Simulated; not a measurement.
## C₄H₁₂BrN: single-point calculation

System: C₄H₁₂BrN (tetramethylammonium bromide).
Method: RKS revPBE-D4/def2-TZVP.

The geometry comes from this level: B3LYP-D4/def2-SVP.

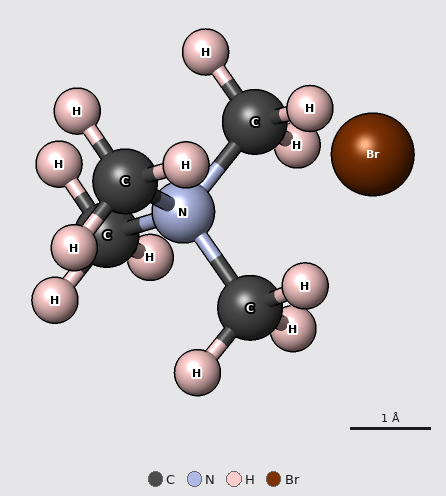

*The structure as given in the input (ball-and-stick view, seen at a tilt).*

Key numbers

| quantity | value |
| --- | --- |
| outcome | converged |
| total energy | −75875.2483 eV |
| mean-field energy | −75873.8956 eV |
| dispersion energy | −1.3526 eV |
| SCF solution under orbital rotations | stable |
| HOMO | −4.09 eV |
| LUMO | −0.88 eV |
| hardware | 4 threads of Arm Neoverse V2, 108 GiB of memory available, shared host |
| wall time | 3.7 s (CPU time 14 s) |
| peak memory | 0.6 GiB |

Input file
```yaml
crystal:
  periodic: [false, false, false]
  atoms:
    - {symbol: C, position_ang: [-1.502143, -0.430597, -0.693044]}
    - {symbol: N, position_ang: [-0.192749, -0.055254, -0.088918]}
    - {symbol: C, position_ang: [0.925635, -0.799946, -0.770925]}
    - {symbol: C, position_ang: [-0.180851, -0.398550, 1.378222]}
    - {symbol: C, position_ang: [0.044578, 1.424791, -0.243123]}
    - {symbol: H, position_ang: [-1.661347, -1.509472, -0.566670]}
    - {symbol: H, position_ang: [-2.303994, 0.124747, -0.189146]}
    - {symbol: H, position_ang: [-1.491219, -0.179385, -1.761714]}
    - {symbol: H, position_ang: [0.918704, -0.532855, -1.835857]}
    - {symbol: H, position_ang: [1.869132, -0.483548, -0.279803]}
    - {symbol: H, position_ang: [0.749080, -1.876539, -0.647072]}
    - {symbol: H, position_ang: [-0.993528, 0.153593, 1.868285]}
    - {symbol: H, position_ang: [-0.339268, -1.480200, 1.480711]}
    - {symbol: H, position_ang: [0.811661, -0.095397, 1.771381]}
    - {symbol: H, position_ang: [-0.766356, 1.959250, 0.268990]}
    - {symbol: H, position_ang: [0.041878, 1.664836, -1.314518]}
    - {symbol: H, position_ang: [1.029367, 1.642420, 0.219978]}
    - {symbol: Br, position_ang: [3.041410, 0.872106, 1.403244]}
basis:
  gaussian: {orbitals: def2-TZVP, initial_orbitals: start.molden}
hamiltonian: {xc: {name: revPBE}, dispersion: d4}
scf: {omitted_lower_state_checks: [starts]}
output: {orbitals: {seedname: orbitals}}
```

Run as:
```bash
dft run in.yaml --threads 4 --pin off --events-out ev --progress --plain --max-ram 8704MiB
```

Output
```
Functional definition: revPBE
  name "revPBE"
  cite "Zhang & Yang, Phys. Rev. Lett. 80, 890 (1998) doi:10.1103/PhysRevLett.80.890"
  cite "Perdew, Burke & Ernzerhof, Phys. Rev. Lett. 77, 3865 (1996) doi:10.1103/PhysRevLett.77.3865"
  parameter kappa = 1.245
  parameter beta = 0.06672455060314922
  exchange = pbe_x(kappa = kappa, mu = beta*pi^2/3)
  correlation = pbe_c(beta = beta)
these checks for a lower state are left out or cut short: starts
1779 factors; their error is unknown
mean field evaluation 1: about -75873.8676 eV, gradient 1.2e1 eV
mean field evaluation 2: about -75873.9759 eV, gradient 1.3e-1 eV
mean field evaluation 4: about -75873.8956 eV, gradient 1.1e-3 eV
mean field -75873.89558174 eV, -2788.3142334554 hartree, gradient 1.8e-5 eV, S^2 0.000000; 0 other end points of the search recorded, 0 dependent functions left out
reference -75873.89563694 eV, -2788.3142354839 hartree; 39, 39 occupied and 236, 236 virtual orbitals, 1779 factors
Total energy: -75875.24826602 eV, -2788.3639436859 hartree
Checks for a lower state left out: starts
```

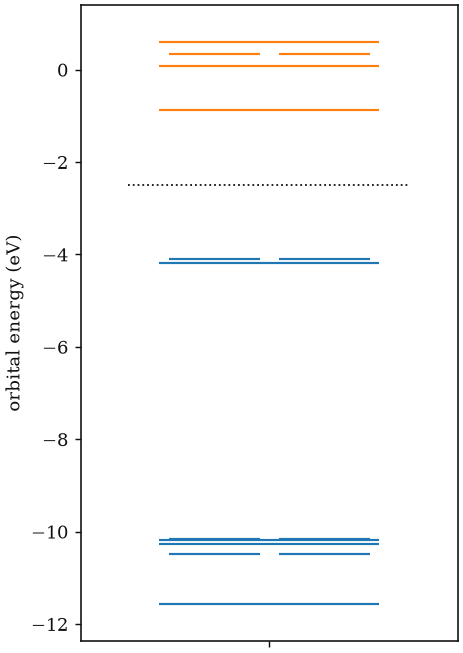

*Orbital energies near the frontier; the dotted line parts filled from empty levels, and levels within 0.02 eV of each other stand side by side.*

Highest filled −4.09 eV, lowest empty −0.88 eV, 3.21 eV apart.
